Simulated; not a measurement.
# Thermal expansion of ZnSe

Stilleite (ZnSe), cubic, space group F4̄3m (No. 216); a = 5.567 Å. Computed with LDA phonons from the program in the quasi-harmonic approximation.

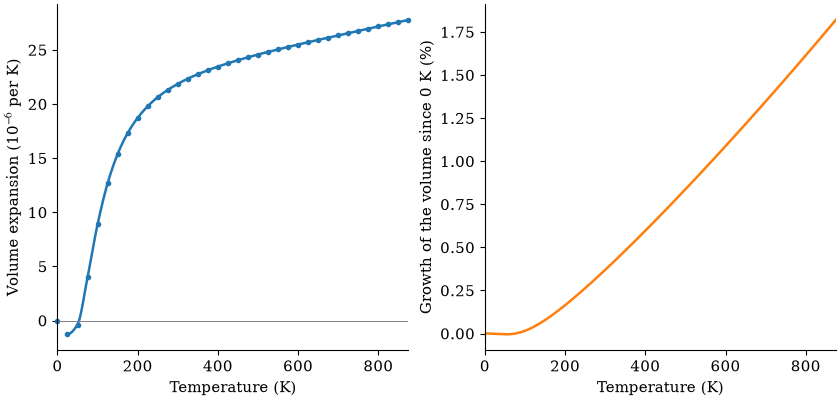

At 300 K the volume grows by 21.9 × 10⁻⁶ per kelvin, which is 7.3 × 10⁻⁶ for a length. Below about 50 K the coefficient is negative: there the crystal contracts as it warms. From 0 to 875 K the volume grows by 1.82 % in all. These are quasi-harmonic values: phonons at several volumes, no other anharmonic effects.

Measured cost: 2.3 min on 4 threads of Arm Neoverse V1, shared host (DFPT phonons, LDA, ZnSe, 2 atoms, k-mesh 8×8×8, cutoff 420 eV, q-mesh 4×4×4).
